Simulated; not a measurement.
# Electron bands of ZnO

Zincite (ZnO), hexagonal, space group P6₃mc (No. 186), a = 3.203 Å and c = 5.263 Å. The plot shows bands computed with r²SCAN (a plane-wave cutoff of 600 eV and 9 × 9 × 4 k-points). Dots are the computed points. Zero is the top of the valence band.

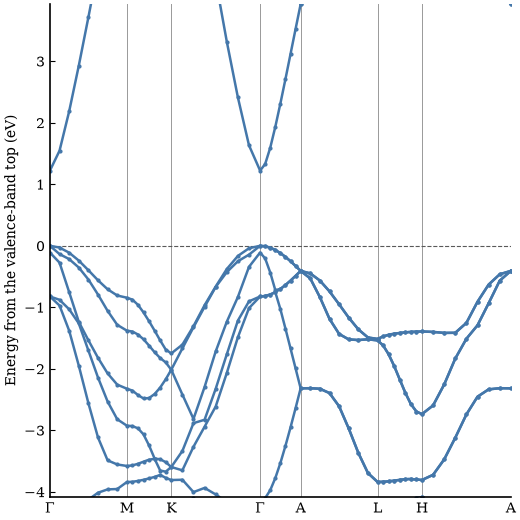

**Where on the path does the valence band peak?** At Γ.

**Where does the lowest empty state lie?** At Γ.

**Is the gap on this path direct, and how large is it?** Direct, 1.22 eV.

The run (SCF, dense-mesh levels and bands, from a saved state, r2SCAN, ZnO, 4 atoms, k-mesh 9×9×4, cutoff 600 eV, dense mesh 18×18×8) took 35 s on 4 threads of Intel Xeon at 2.50GHz (Skylake/Cascade Lake), shared host. The earlier runs whose files it reads are not counted.
